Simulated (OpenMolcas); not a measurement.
Run report: WO$_{3}$, single-point calculation (part 1 of 2)

System: WO$_{3}$.
Method: SCAN/def2-TZVP, RKS (OpenMolcas 26.06).

A bond length was changed on purpose from its optimised value.

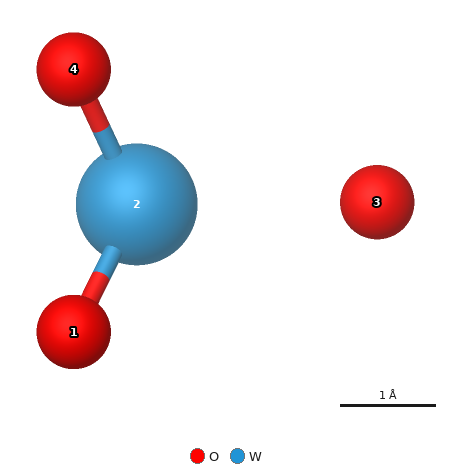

*The structure as given in the input (ball-and-stick view, seen on its broad side; atoms are numbered from 1 in the order of the input). Sticks mark near contacts.*

## Input file
```
&GATEWAY
 BASLIB=$CurrDir
 COORD
 4
 angstrom
 O       -0.956576       0.695016       1.739357
 W       -1.085476       0.146116       0.119157
 O        1.071700      -1.143300      -0.433900
 O       -1.131276       1.531316      -0.891943
 BASIS=def2-TZVP
 GROUP=NoSym

&SEWARD

&SCF
 KSDFT=2
 1.0 MGGA_X_SCAN
 1.0 MGGA_C_SCAN
 THRESHOLDS=0.001 0.1 0.1 1
 PRORBITALS=1 1
```

Launched with:
```bash
export MOLCAS_MEM=1860
pymolcas job.input > job.log
```

## Log
```
--- Start Module: gateway ---

                                              &GATEWAY

                       available to each process: 1.9 GB of memory, 1 thread

 Basis Set     1 Label: O.DEF2-TZVP
 Basis set is read from library:.
 basistype.tbl is not found

 Basis Set     2 Label: W.DEF2-TZVP
 Basis set is read from library:.
 basistype.tbl is not found

 Basis Set     3 Label: O.DEF2-TZVP
 Basis set is read from library:.
 basistype.tbl is not found

++    Symmetry information:
      ---------------------

                    Character Table for C1

                             E
                    a        1  x, y, xy, Rz, z, xz, Ry, yz, Rx, I
--

++    Basis set information:
      ----------------------

      Basis set label: O.DEF2-TZVP.........

      Electronic valence basis set:
      ------------------
      Associated Effective Charge   8.000000 au
      Associated Actual Charge      8.000000 au
      Nuclear Model: Point charge

      Shell  nPrim  nBasis  Cartesian Spherical Contaminant
         s      11       5        X
         p       6       3        X
         d       2       2                 X
         f       1       1                 X

      Basis set label: W.DEF2-TZVP....ECP.....

      Electronic valence basis set:
      ------------------
      Associated Effective Charge  14.000000 au
      Associated Actual Charge     74.000000 au
      Nuclear Model: Point charge

      Shell  nPrim  nBasis  Cartesian Spherical Contaminant
         s       8       6        X
         p       7       4        X
         d       6       3                 X
         f       1       1                 X

      Pseudo Potential specification:
      =======================================

      Number of Core Electrons:  60

      Potential  nTerms
           H       1
         s-H       3
         p-H       3
         d-H       3

      Effective Core Potential specification:
      =======================================

      Basis set label: O.DEF2-TZVP.........

      Electronic valence basis set:
      ------------------
      Associated Effective Charge   8.000000 au
      Associated Actual Charge      8.000000 au
      Nuclear Model: Point charge

      Shell  nPrim  nBasis  Cartesian Spherical Contaminant
         s      11       5        X
         p       6       3        X
         d       2       2                 X
         f       1       1                 X
--

++    Molecular structure info:
      -------------------------

                    ************************************************
                    **** Cartesian Coordinates / bohr, angstrom ****
                    ************************************************

     Center  Label                x              y              z                     x              y              z
        1      O1              -1.807667       1.313390       3.286908             -0.956576       0.695016       1.739357
        2      W2              -2.051252       0.276119       0.225174             -1.085476       0.146116       0.119157
        3      O3               2.025219      -2.160524      -0.819952              1.071700      -1.143300      -0.433900
        4      O4              -2.137802       2.893768      -1.685528             -1.131276       1.531316      -0.891943

                    ***************************************
                    *    InterNuclear Distances / bohr    *
                    ***************************************

               1 O1            2 W2            3 O3            4 O4
    1 O1       0.000000
    2 W2       3.241833        0.000000
    3 O3       6.604952        4.862833        0.000000
    4 O4       5.227974        3.241968        6.604985        0.000000

                    *******************************************
                    *    InterNuclear Distances / angstrom    *
                    *******************************************

               1 O1            2 W2            3 O3            4 O4
    1 O1       0.000000
    2 W2       1.715504        0.000000
    3 O3       3.495190        2.573300        0.000000
    4 O4       2.766524        1.715576        3.495208        0.000000
--

            Nuclear Potential Energy            123.74830106 au

--- Stop Module: gateway /rc=_RC_ALL_IS_WELL_ ---

--- Start Module: seward ---

                                              &SEWARD

                       available to each process: 1.9 GB of memory, 1 thread

               SEWARD will generate:
                  Multipole Moment integrals up to order  2
                  Kinetic Energy integrals
                  Nuclear Attraction integrals (point charge)
                  One-Electron Hamiltonian integrals modified with ECP contributions
                  Velocity integrals
                  Pseudo Potential integrals
                  Orbital angular momentum around ( -1.7593   0.3601   0.2325 )
                  Velocity quadrupole around ( -1.7593   0.3601   0.2325 )
                  Two-Electron Repulsion integrals

                   Integrals are discarded if absolute value <: 1.00E-14
                   Integral cutoff threshold is set to       <: 1.00E-16

            Nuclear Potential Energy            123.74830106 au

      Basis set specifications :
      Symmetry species         a
      Basis functions          133

--- Stop Module: seward /rc=_RC_ALL_IS_WELL_ ---
--- Module seward spent 12 seconds ---

--- Start Module: scf ---

                                                &SCF

                       available to each process: 1.9 GB of memory, 1 thread

 ###############################################################################
 ###     Minimized-density-differences option turned off!                    ###
 ###############################################################################
++    Input section:
      --------------

      Header of the integral files:

      Cartesian coordinates in angstrom:
      -----------------------------------------------------
      No.  Label        X            Y            Z
      -----------------------------------------------------
       1   O1        -0.95657600   0.69501600   1.73935700
       2   W2        -1.08547600   0.14611600   0.11915700
       3   O3         1.07170000  -1.14330000  -0.43390000
       4   O4        -1.13127600   1.53131600  -0.89194300
      -----------------------------------------------------
      Nuclear repulsion energy =  123.74830106
--

++    Orbital specifications:
      -----------------------

      Symmetry species               1
                                     a
      Frozen orbitals                0
      Occupied orbitals             19
      Secondary orbitals           114
      Deleted orbitals               0
      Total number of orbitals     133
      Number of basis functions    133
--

      Molecular charge                           0.000

      Numerical integration parameters
      --------------------------------
      Radial quadrature type:                         MHL
      Size of radial grid:                            75
      Lebedev angular grid:                           29
      Angular grid pruned with the crowding factor:  3.00E+00
                                 and fading factor:  6.00E+00
      Screening threshold for integral computation:   1.00E-11
      Radial quadrature accuracy:                     1.00E-25
      Maximum batch size:                             128
      AO values are stored on disk
      The same grid will be used for all iterations.

      DFT functional specifications
      -----------------------------
      Using Libxc version: 6.2.2
      Please cite the following reference:
      S. Lehtola, C. Steigemann, M. J.T. Oliveira, and M. A.L. Marques.,  SoftwareX 7, 1–5 (2018) doi:10.1016/j.softx.2017.11.002

      * SCAN exchange of Sun, Ruzsinszky, and Perdew
        - J. Sun, A. Ruzsinszky, and J. P. Perdew.,  Phys. Rev. Lett. 115, 036402 (2015) doi:10.1103/PhysRevLett.115.036402
      * SCAN correlation of Sun, Ruzsinszky, and Perdew
        - J. Sun, A. Ruzsinszky, and J. P. Perdew.,  Phys. Rev. Lett. 115, 036402 (2015) doi:10.1103/PhysRevLett.115.036402

++    Optimization specifications:
      ----------------------------

      SCF Algorithm: Conventional
      D(i)-D(i-1) density differences are used
      Number of density matrices in core                 5
      Maximum number of NDDO SCF iterations            400
      Maximum number of HF SCF iterations              400
      Threshold for SCF energy change             1.00E-03
      Threshold for density matrix                1.00E-01
      Threshold for Fock matrix                   1.00E-01
      Threshold for linear dependence             1.00E-09
      Threshold at which DIIS is turned on        1.50E-01
      Maximum depth in the DIIS procedure                5
      Maximum depth in the BFGS Hessian update          30
      Threshold at which QNR/C2DIIS is turned on  7.50E-02
      Threshold for Norm(delta) (QNR/C2DIIS)      1.00E+00
      All orbitals punched on: SCFORB
--

      Input vectors read from INPORB
      Orbital file label: *Guess orbitals

++ Convergence information
                                   [...]      iterations: Energy and convergence statistics
```

Cost: the OpenMolcas run behind this (4 atoms in its input) took 2.4 min of wall time on one thread of AMD EPYC 7R43 (Zen 3). The host was shared with other jobs.
